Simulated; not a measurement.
**GdTl: parallel and opposed starts**

A self-consistent run ends on one state, which hangs on the start. Several orders of GdTl are therefore started and their energies compared.

Calculated with an electronic-structure code; PBEsol with U = 6 eV on Gd f; plane-wave spin-polarised DFT, collinear, default PAW files, self-consistent single point.

### 1. The starting structure

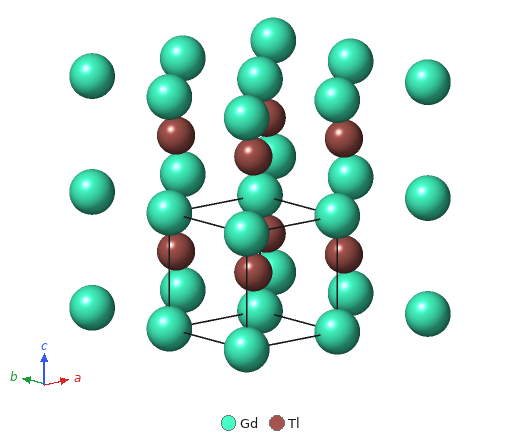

Start, viewed from a free direction; gadolinium teal, thallium brown. 2×2×2 cells are drawn. Some periodic images of atoms are drawn too.

### 2. Run 1 (ferro +)

The density is converged from the given moments; the state reached depends on that start.

All moments start parallel, the simplest order.

The input, input.yaml:

```yaml
crystal:
  lattice:
    - [3.81356485, 0.0, 0.0]
    - [0.0, 3.81356485, 0.0]
    - [0.0, 0.0, 3.81356485]
  atoms:
    - { symbol: Gd, position: [0.0, 0.0, 0.0], spin: 7.0 }
    - { symbol: Tl, position: [0.5, 0.5, 0.5] }
magnetization:
  spin_polarized: true
kpoints:
  mp_grid: { grid: [10, 10, 10] }
hamiltonian:
  xc: pbesol
  hubbard:
    sites: [{ species: Gd, l: f, u_eff: 6.0 }]
    projectors: ortho-atomic
scf:
  occupations: { method: fermi_dirac, width: 0.1 }
  lower_state_search: "off"
checkpoint:
  write: ground.run
  compress: false
  write_wavefunctions: false
  write_every: 100000
```

Run with:

```
> dft run input.yaml --threads 4 --pin off --max-ram 8192MiB --backend cpu --events-out ev --progress --plain --runs-dir out
```

Numbers of over 12 decimals in the logs are rounded to 6 here.

Log:

```text
Engine: dft, aarch64-unknown-linux-gnu
Pseudopotentials: kind: paw
Pseudopotential: Gd, paw, valence charge 18, recommended cutoff 420 eV (normal), Gd.paw
Pseudopotential: Tl, paw, valence charge 13, recommended cutoff 420 eV (normal), Tl.paw
Functional definition: PBEsol
  exchange = pbesol_x
  correlation = pbesol_c
Crystal: 2 atoms, lattice volume = 55.462 Å³
Basis set: ecut = 420 eV, 1045 PW (Γ)
Bands: 23, of which v1, the nominal top of the filled ones, is band 16 counted from 1 (15 counted from 0)
Symmetry: 48 space group operations
Space group: Pm-3m (ITA 221), of the structure as read, at distance tolerance 3.8e-5 Å
Magnetic group: BNS 221.92 (UNI 1594), of the structure as read, at distance tolerance 3.8e-5 Å
k-points: 56 of 1000
Non-local potential: Gd, projectors of the file, l = 0: 3, l = 1: 2, l = 2: 2, l = 3: 3
Non-local potential: Tl, projectors of the file, l = 0: 2, l = 1: 2, l = 2: 2, l = 3: 1
PAW form: soft (Blöchl's): semilocal exchange-correlation on the pseudo side does not see the compensation charge
PAW frozen core: Gd, regenerated for the run's functional, and the local potential with it (the file was generated under x = pbe(κ = 0.804, μ = 0.219515), c = pbe(β = 0.066725))
PAW frozen core: Tl, regenerated for the run's functional, and the local potential with it (the file was generated under x = pbe(κ = 0.804, μ = 0.219515), c = pbe(β = 0.066725))
PAW one-centre angular grid: Gd, 590 points (default); XC on 64 Gauss nodes
PAW one-centre angular grid: Tl, 590 points (default); XC on 64 Gauss nodes
Initial density: superposition of atomic densities (chi_scale 0.1, normalization cell)
Starting moments: Σ|m| = 7 μB on 1 of 2 sites
Initial wavefunctions: pseudopotential atomic-orbital guess
Functional: x = pbesol(κ = 0.804, μ = 0.123457), c = pbesol(β = 0.046)
SCF iter   1: F=—  HF=-20522.053538 eV  |F-HF|=—  |Δ(HF+E_count)|=         —  Δρ=2.32e-1 (↑1.84e-1 ↓2.32e-1)  dr2=1.57e0  dr2_m=2.19e1  M=7.847 μB ∫|m|=7.863 μB  β_m=1.00  ethr=3.10e-3  ⟨swp⟩=5.8  Hψ=11296  notcnv=0
preconditioner: auto → Kerker (q_TF=auto, 2.476 Å⁻¹)  [metal: Δε(μ)=0.018 eV  Ē_g=13.018 eV  σ=0.100 eV  W_gap=0.04  n_scr=18 (ndim 8)  ℏωp=26.9 eV  f_vac=0.000  D(μ)=1.76/eV (n_scr^D=18)]
spin=Collinear: Kerker preconditioning applied to the charge; magnetization (m = ρ↑ − ρ↓) channel mixes plain (no charge-response kernel on spin).
SCF iter   2: F=—  HF=-20517.994355 eV  |F-HF|=—  |Δ(HF+E_count)|=    4.06e0  Δρ=3.23e-2 (↑1.05e-2 ↓3.23e-2)  dr2=6.86e-1  dr2_m=1.34e-1  M=7.602 μB ∫|m|=7.640 μB  β_m=0.30  ethr=3.10e-3  ⟨swp⟩=2.5  Hψ=6286  notcnv=0  defer=88
SCF iter   3: F=—  HF=-20521.524482 eV  |F-HF|=—  |Δ(HF+E_count)|=    3.53e0  Δρ=1.57e-2 (↑1.55e-2 ↓1.57e-2)  dr2=4.69e-2  dr2_m=1.14e-1  M=7.582 μB ∫|m|=7.620 μB  β_m=0.30  ethr=2.21e-3  ⟨swp⟩=2.6  Hψ=5223  notcnv=0  defer=88
SCF iter   4: F=—  HF=-20523.001395 eV  |F-HF|=—  |Δ(HF+E_count)|=    1.48e0  Δρ=1.03e-2 (↑1.03e-2 ↓9.81e-3)  dr2=1.61e-2  dr2_m=4.90e-2  M=7.555 μB ∫|m|=7.595 μB  β_m=0.30  ethr=1.51e-4  ⟨swp⟩=2.8  Hψ=6057  notcnv=0  defer=69
SCF iter   5: F=—  HF=-20523.709102 eV  |F-HF|=—  |Δ(HF+E_count)|=   7.08e-1  Δρ=8.66e-3 (↑8.66e-3 ↓5.71e-3)  dr2=5.11e-3  dr2_m=2.55e-2  M=7.541 μB ∫|m|=7.582 μB  β_m=0.30  ethr=5.19e-5  ⟨swp⟩=2.5  Hψ=5122  notcnv=0  defer=69
SCF iter   6: F=—  HF=-20524.037636 eV  |F-HF|=—  |Δ(HF+E_count)|=   3.29e-1  Δρ=6.16e-3 (↑6.16e-3 ↓3.79e-3)  dr2=1.88e-3  dr2_m=1.25e-2  M=7.526 μB ∫|m|=7.569 μB  β_m=0.30  ethr=1.65e-5  ⟨swp⟩=2.0  Hψ=5090  notcnv=0  defer=69
Mixer restart at iter 6: flushing history
spin-set hold released at iteration 6 (site moments contracting): the magnetisation degrees of freedom join the quasi-Newton model from the next iteration; the mixer history was flushed
SCF iter   7: F=—  HF=-20524.201715 eV  |F-HF|=—  |Δ(HF+E_count)|=   1.64e-1  Δρ=4.49e-3 (↑4.49e-3 ↓2.31e-3)  dr2=1.80e-3  dr2_m=5.76e-3  M=7.511 μB ∫|m|=7.555 μB  β_m=0.65  ethr=6.05e-6  ⟨swp⟩=2.0  Hψ=4688  notcnv=0  defer=63
SCF iter   8: F=—  HF=-20524.365517 eV  |F-HF|=—  |Δ(HF+E_count)|=   1.64e-1  Δρ=1.20e-3 (↑1.20e-3 ↓4.42e-4)  dr2=4.18e-4  dr2_m=3.27e-4  M=7.462 μB ∫|m|=7.512 μB  β_m=0.59  ethr=5.82e-6  ⟨swp⟩=2.5  Hψ=5207  notcnv=0  defer=63
SCF iter   9: F=—  HF=-20524.365183 eV  |F-HF|=—  |Δ(HF+E_count)|=   3.34e-4  Δρ=3.25e-4 (↑3.25e-4 ↓2.98e-4)  dr2=3.13e-5  dr2_m=4.54e-5  M=7.460 μB ∫|m|=7.510 μB  β_m=0.70  ethr=1.35e-6  ⟨swp⟩=2.1  Hψ=4849  notcnv=0  defer=59
SCF iter  10: F=—  HF=-20524.365276 eV  |F-HF|=—  |Δ(HF+E_count)|=   9.37e-5  Δρ=1.79e-4 (↑1.79e-4 ↓1.06e-4)  dr2=1.84e-5  dr2_m=9.01e-6  M=7.456 μB ∫|m|=7.506 μB  β_m=0.85  ethr=1.01e-7  ⟨swp⟩=2.0  Hψ=4501  notcnv=0  defer=59
SCF iter  11: F=—  HF=-20524.365295 eV  |F-HF|=—  |Δ(HF+E_count)|=   1.92e-5  Δρ=3.74e-5 (↑3.74e-5 ↓2.33e-5)  dr2=2.35e-6  dr2_m=2.80e-7  M=7.452 μB ∫|m|=7.503 μB  β_m=0.93  ethr=5.92e-8  ⟨swp⟩=2.0  Hψ=4339  notcnv=0  defer=59
SCF iter  12: F=—  HF=-20524.365296 eV  |F-HF|=—  |Δ(HF+E_count)|=   5.51e-7  Δρ=7.36e-6 (↑7.36e-6 ↓5.22e-6)  dr2=1.01e-7  dr2_m=8.76e-9  M=7.451 μB ∫|m|=7.502 μB  β_m=0.96  ethr=7.57e-9  ⟨swp⟩=2.4  Hψ=4299  notcnv=0  defer=59
SCF iter  13: F=-20524.365296 eV  HF=-20524.365296 eV  |F-HF|=5.89e-10  |Δ(HF+E_count)|=   1.14e-8  Δρ=1.20e-6 (↑1.20e-6 ↓9.70e-7)  dr2=3.35e-9  dr2_m=7.34e-11  M=7.451 μB ∫|m|=7.502 μB  ethr=3.23e-10  ⟨swp⟩=3.0  Hψ=5582  notcnv=0
SCF 1 converged in 13 iterations: F = -20524.365296 eV  dr2 = 3.35e-9
  greatest PAW one-centre occupation: 0.998 electrons in one spin orbital (limit 2), on the Gd atom at site 0 (counted from 0), in its partial waves of l = 0
SCF converged after 13 iterations
Magnetization: 7.4513 μB (19.2256 up, 11.7744 down)
Absolute magnetization: 7.5017 μB (∫|ρ↑−ρ↓|, with the PAW one-centre terms)
Spin contamination: 0.0217 ħ² per cell (⟨S²⟩ above its minimum at these occupations)
Per-site moments (μB) at R_I (Å): [(7.261056, 1.362341), (-0.014723, 1.362341)]
Free energy (F): -20524.365296 eV
Harris-Foulkes:  -20524.365296 eV  (|F-HF|=5.89e-10)
Internal energy: -20524.313417 eV  (E = F + TS)
E sigma→0 (E₀):  -20524.339357 eV
Entropy (-TS):   -0.051879 eV (-25.939 meV/atom)
Fermi energy:    13.019458 eV
--- Per-component energies (eV) ---
  E_band       = -12.491445
  E_kinetic    = 740.486763
  E_local      = -2831.180292  (includes V_loc(G=0)·N_el)
  E_nonlocal   = 605.872777
  E_hartree    = 1134.309437
  E_xc         = -461.317702
  E_vxc        = -396.036703  (∫ρ·V_xc dr)
  E_hubbard    = 0.070968  (on-site DFT+U / exact-exchange correction)
  E_vhub       = -20.888075  (the Hubbard potential's part of the band-sum identity)
  E_paw        = -16363.853268  (= ΣΔE_a)
  E_vpaw       = -379.364921  (= ΣTr[D̂ρ^β])
  E_aug_tail   = 0.000034  (compensation charges beyond the density's cutoff)
  E_ewald      = -3349.401571
  E_core_change = 0.699436  (= ΣΔE_core)
  E_smearing   = -0.051879  (= −TS)
  E_closure    = -0.000000  (closes the sum)
  Σ components = -20524.365296   (vs F -20524.365296, Δ=0.00e0)
Occupation matrices written to <dir>
```

Wall time 2.9 s (4 threads of Arm Neoverse V2, shared host); peak memory 0.43 GiB.

Site moment by atom:

| atom | site moment (μB) |
| --- | --- |
| Gd1 | 7.26 |
| Tl2 | -0.01 |

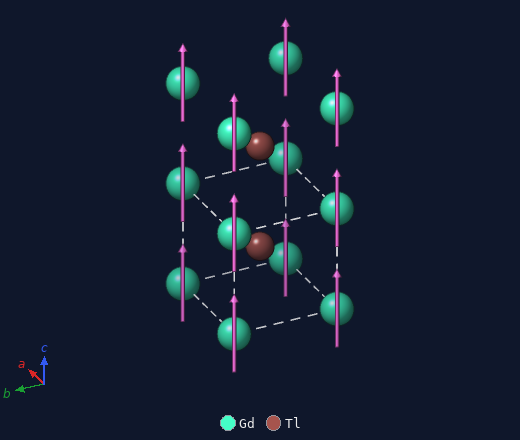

Site moment as arrows, the longest 7.26 μB. Up and down stand for the sign. Arrows give size and sign along the axis of quantisation, drawn up and down the page. 1×1×2 cells are drawn. Some periodic images of atoms are drawn too.

The run ends ferromagnetic, with moments up to 7.26 μB.

### 3. Order 2, typed as antiferro q=(1/2,1/2,1/2) +−

Wavevectors q are in fractions of the reciprocal vectors of the first cell as typed.

Opposed moments come next; the k mesh has the same density, so that energies compare.

This order needs a doubled cell of 4 atoms.

input.yaml, the sections that differ from step 2:

```yaml
crystal:
  lattice:
    - [7.6271297, 0.0, 0.0]
    - [3.81356485, 3.81356485, 0.0]
    - [3.81356485, 0.0, 3.81356485]
  atoms:
    - { symbol: Gd, position: [0.0, 0.0, 0.0], spin: 7.0 }
    - { symbol: Gd, position: [0.5, 0.0, 0.0], spin: -7.0 }
    - { symbol: Tl, position: [0.75, 0.5, 0.5] }
    - { symbol: Tl, position: [0.25, 0.5, 0.5] }
kpoints:
  mp_grid: { grid: [5, 10, 10] }
output:
  write_density: true
  write_potential: true
  elf: true
  volumetric_format: npy
# magnetization, hamiltonian, scf, checkpoint: as in step 2
```

Log:

```text
[...]
Crystal: 4 atoms, lattice volume = 110.923 Å³
Basis set: ecut = 420 eV, 2109 PW (Γ)
Bands: 46, of which v1, the nominal top of the filled ones, is band 31 counted from 1 (30 counted from 0)
[... 1 set-up line as in the run before ...]
[...]
k-points: 28 of 500
[...]
Starting moments: Σ|m| = 14 μB on 2 of 4 sites
Starting magnetic order: antiferromagnet; a translation exchanges its spin sublattices: spin-degenerate at every k-point
[...]
SCF iter   1: F=—  HF=-41044.138638 eV  |F-HF|=—  |Δ(HF+E_count)|=         —  Δρ=2.10e-1 (↑2.10e-1 ↓2.10e-1)  dr2=3.20e0  dr2_m=4.40e1  M=0.000 μB ∫|m|=15.035 μB  β_m=1.00  ethr=3.10e-3  ⟨swp⟩=5.8  Hψ=4621  notcnv=0  defer=9
[...]
SCF iter  17: F=-41048.679568 eV  HF=-41048.679568 eV  |F-HF|=1.88e-8  |Δ(HF+E_count)|=   2.14e-8  Δρ=4.34e-6 (↑4.34e-6 ↓4.34e-6)  dr2=2.14e-8  dr2_m=1.52e-8  M=0.000 μB ∫|m|=14.620 μB  ethr=6.78e-11  ⟨swp⟩=1.0  Hψ=3614  notcnv=0
SCF 1 converged in 17 iterations: F = -41048.679568 eV  dr2 = 2.14e-8
[...]
SCF converged after 17 iterations
Magnetization: 0.0000 μB (31.0000 up, 31.0000 down)
Absolute magnetization: 14.6244 μB (∫|ρ↑−ρ↓|, with the PAW one-centre terms)
[...]
Per-site moments (μB) at R_I (Å): [(7.172777, 1.362341), (-7.172777, 1.362341), (-1.2903440203287584e-16, 1.362341), (9.22344524938287e-17, 1.362341)]
Free energy (F): -41048.679568 eV
[...]
Internal energy: -41048.581500 eV  (E = F + TS)
E sigma→0 (E₀):  -41048.630534 eV
Entropy (-TS):   -0.098068 eV (-24.517 meV/atom)
Fermi energy:    12.971045 eV
[...]
--- Band table (eV; the first three rows and the last of 56) ---
  k-point 0 ↑: bands = [... 27 lower, 10.4852, 10.4852, 10.4852, 12.7767, 12.7767, 15.3370, 15.3370, 15.3370, ... 11 higher]
  k-point 1 ↑: bands = [... 27 lower, 10.5883, 10.5883, 11.1742, 12.6619, 12.7913, 15.0800, 15.1709, 15.1709, ... 11 higher]
  k-point 2 ↑: bands = [... 27 lower, 10.8784, 10.8784, 11.9596, 12.5277, 12.8304, 14.5708, 14.6057, 14.6057, ... 11 higher]
  k-point 27 ↓: bands = [... 27 lower, 11.4350, 11.5493, 11.8955, 12.4412, 13.1720, 13.3878, 14.0085, 14.1681, ... 11 higher]
Occupation matrices written to <dir>
```

It took 4.3 s on 4 threads; peak memory 0.64 GiB; 16 s of CPU time.

Site moment by atom:

| atom | site moment (μB) |
| --- | --- |
| Gd1 | 7.17 |
| Gd2 | -7.17 |
| Tl3 | 0.00 |
| Tl4 | 0.00 |

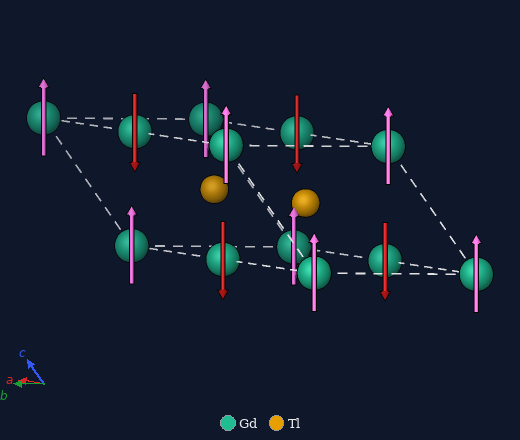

Site moment as arrows, the longest 7.17 μB. Up and down stand for the sign. Arrows give size and sign along the axis of quantisation, drawn up and down the page. The two directions have two colours. Some periodic images of atoms are drawn too.

The run ends antiferromagnetic, with moments up to 7.17 μB, 12.8 meV an atom above the first run in free energy.

### 4. Run 3 (antiferro q=(0,0,1/2) +−)

A self-consistent run from these starting moments shows which magnetic state they lead to.

The cell is doubled to 4 atoms to hold this order.

This run holds the same structure in another cell (a 7.627 → 3.814 Å, b 5.393 → 3.814 Å, c 5.393 → 7.627 Å, α 60.0 → 90.0°, β 45.0 → 90.0°, γ 45.0 → 90.0°).

input.yaml, the sections that differ from step 3:

```yaml
crystal:
  lattice:
    - [3.81356485, 0.0, 0.0]
    - [0.0, 3.81356485, 0.0]
    - [0.0, 0.0, 7.6271297]
  atoms:
    - { symbol: Gd, position: [0.0, 0.0, 0.0], spin: 7.0 }
    - { symbol: Gd, position: [0.0, 0.0, 0.5], spin: -7.0 }
    - { symbol: Tl, position: [0.5, 0.5, 0.25] }
    - { symbol: Tl, position: [0.5, 0.5, 0.75] }
kpoints:
  mp_grid: { grid: [10, 10, 5] }
# magnetization, hamiltonian, scf, checkpoint: as in step 3
# output: removed
```

Log:

```text
[...]
Crystal: 4 atoms, lattice volume = 110.923 Å³
Basis set: ecut = 420 eV, 2153 PW (Γ)
Bands: 46, of which v1, the nominal top of the filled ones, is band 31 counted from 1 (30 counted from 0)
Symmetry: 16 space group operations
[...]
k-points: 63 of 500
[...]
Starting moments: Σ|m| = 14 μB on 2 of 4 sites
[...]
Per-site moments (μB) at R_I (Å): [(7.303362, 1.362341), (-7.303362, 1.362341), (-1.5323796361867919e-15, 1.362341), (1.6708520303469205e-15, 1.362341)]
Free energy (F): -41048.770869 eV
[...]
Internal energy: -41048.689444 eV  (E = F + TS)
E sigma→0 (E₀):  -41048.730157 eV
Entropy (-TS):   -0.081425 eV (-20.356 meV/atom)
Fermi energy:    12.955754 eV
[...]
Occupation matrices written to <dir>
[key lines of the parts left out:]
SCF converged after 12 iterations
Magnetization: 0.0000 μB (31.0000 up, 31.0000 down)
```

The job ended after 5.9 s (4 threads; peak memory 0.81 GiB; 22 s of CPU time).

Site moment by atom:

| atom | site moment (μB) |
| --- | --- |
| Gd1 | 7.30 |
| Gd2 | -7.30 |
| Tl3 | 0.00 |
| Tl4 | 0.00 |

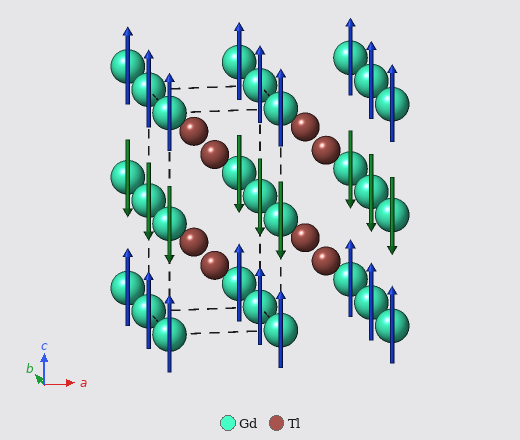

Site moment as arrows, the longest 7.30 μB. Up and down stand for the sign. Arrows give size and sign along the axis of quantisation, drawn up and down the page. The two directions have two colours. 2×2×1 cells are drawn. Some periodic images of atoms are drawn too.

The run ends antiferromagnetic, with moments up to 7.30 μB, 10.1 meV an atom below the first run in free energy.

### 5. Order 4, typed as antiferro q=(0,1/2,1/2) +−

This order needs a doubled cell of 4 atoms.

This run holds the same structure in another cell (b 3.814 → 7.627 Å, c 7.627 → 5.393 Å, α 90.0 → 45.0°).

input.yaml, the sections that differ from step 4:

```yaml
crystal:
  lattice:
    - [3.81356485, 0.0, 0.0]
    - [0.0, 7.6271297, 0.0]
    - [0.0, 3.81356485, 3.81356485]
  atoms:
    - { symbol: Gd, position: [0.0, 0.0, 0.0], spin: 7.0 }
    - { symbol: Gd, position: [0.0, 0.5, 0.0], spin: -7.0 }
    - { symbol: Tl, position: [0.5, 0.0, 0.5] }
    - { symbol: Tl, position: [0.5, 0.5, 0.5] }
kpoints:
  mp_grid: { grid: [10, 5, 10] }
# magnetization, hamiltonian, scf, checkpoint: as in step 4
```

Log:

```text
[...]
Crystal: 4 atoms, lattice volume = 110.923 Å³
Basis set: ecut = 420 eV, 2137 PW (Γ)
Bands: 46, of which v1, the nominal top of the filled ones, is band 31 counted from 1 (30 counted from 0)
[... 1 set-up line as in the run before ...]
[...]
k-points: 72 of 500
[...]
Starting moments: Σ|m| = 14 μB on 2 of 4 sites
[...]
Per-site moments (μB) at R_I (Å): [(7.243900, 1.362341), (-7.243900, 1.362341), (-1.0604595137160233e-15, 1.362341), (1.3901143610864017e-15, 1.362341)]
Free energy (F): -41048.716792 eV
[...]
Internal energy: -41048.628356 eV  (E = F + TS)
E sigma→0 (E₀):  -41048.672574 eV
Entropy (-TS):   -0.088436 eV (-22.109 meV/atom)
Fermi energy:    12.960022 eV
[...]
Occupation matrices written to <dir>
[key lines of the parts left out:]
SCF converged after 17 iterations
Magnetization: 0.0000 μB (31.0000 up, 31.0000 down)
```

The job ended after 9.7 s (4 threads; peak memory 0.88 GiB).

The run ends antiferromagnetic, with moments up to 7.24 μB, 3.45 meV an atom above the first run in free energy.

### 6. Ranking

Lowest of the starts tried; no proof of the ground state. Ranking, by row:

| typed order | final state | order kept | energy over the lowest (meV an atom) | energy (meV a magnetic atom) | largest moment (μB) | net moment (μB a cell) | atoms |
| --- | --- | --- | --- | --- | --- | --- | --- |
| antiferro q=(0,0,1/2) +- | antiferromagnetic | yes | 0 | 0 | 7.303 | 0 | 4 |
| ferro + | ferromagnetic | yes | 10.07 | 20.14 | 7.261 | 7.451 | 2 |
| antiferro q=(0,1/2,1/2) +- | antiferromagnetic | yes | 13.52 | 27.04 | 7.244 | 0 | 4 |
| antiferro q=(1/2,1/2,1/2) +- | antiferromagnetic | yes | 22.82 | 45.65 | 7.173 | 0 | 4 |

### 7. Check by the couplings

Couplings from a run on the lowest state (constrained moments), the nearest shells, then any above a tenth of the largest J:

| pair | distance (Å) | mean J (meV) | range within the shell (meV) |
| --- | --- | --- | --- |
| Gd–Gd | 3.81 | 3.34 | 1.6 |
| Gd–Gd | 5.39 | -1.25 | 0.21 |
| Gd–Gd | 6.61 | -1.01 | 0 |
| Gd–Gd | 7.63 | 0.452 | 0.094 |
| Gd–Gd | 8.53 | -0.119 | 0.025 |
| Gd–Gd | 9.34 | 0.0581 | 0.025 |

With E = −Σ J e·e over ordered pairs, summed pair by pair out to 10.79 Å, the orders cost (meV a magnetic atom):

| typed order | self-consistent | from the couplings |
| --- | --- | --- |
| antiferro q=(0,0,1/2) +- | 0.0 | 0.0 |
| ferro + | 20.1 | 17.7 |
| antiferro q=(0,1/2,1/2) +- | 27.0 | 24.2 |
| antiferro q=(1/2,1/2,1/2) +- | 45.7 | 35.9 |

### 8. Summary of results

```yaml
lowest_state_found: antiferromagnetic (typed antiferro q=(0,0,1/2) +−)
largest_site_moment_in_that_state: 7.30 μB
net_moment_a_cell_in_that_state: 0 μB
next_state: ferromagnetic, 20.1 meV a magnetic atom higher
```

**Reading.** Of the runs that finished, the antiferromagnetic state from the start «antiferro q=(0,0,1/2) +−» lies lowest, with moments up to 7.30 μB, 20 meV a magnetic atom below the next, a ferromagnetic state. The moments on Gd change by no more than 2 % between the orders, so they keep their size. A coupling run on the lowest state with moments reads a negative rotation (-15 meV a cell at q = (0.00, -0.50, 0.00) of its cell, a point of a coarse mesh), so another order, collinear or not, may lie lower; for orders in the ranking the self-consistent energies outweigh this reading. The couplings rank the orders as the self-consistent runs do; the largest miss is 9.78 meV, on an order at 45.7 meV. These are free energies at a smearing of 0.1 eV; extrapolated to zero width the step to the next state is 25.7 meV a magnetic atom.

Caveats: Only free energies at a smearing of 0.1 eV are compared; with states at the Fermi level the differences shift at zero width. Only 4 distinct end states were reached, which is no proof of the ground state: further patterns and wavevectors are not in the ranking. The cell is a computed entry of a database, at its computed volume; whether it is the phase that this substance takes at low temperature was not checked, so the results belong to this structure alone. The program's own search for lower states was off in the run that this rests on. The 4f shell is half filled, so it carries no orbital moment to first order.

[Logs and program files are shortened in this print: banners, set-up blocks, solver, clock and traceback lines can be left out without a mark of their own.]

[Logs are printed without paths, hosts, clocks, repeated set-up lines and the standing remarks that a program may print on its own settings, such as how far it seeks lower states.]

[Hosts, paths, dates, database ids (printed as entryN), source tags and the programs' standing remarks are cut or masked in the printed files.]

[Where a cell is said to come from a database of computed structures, the database is the Materials Project.]
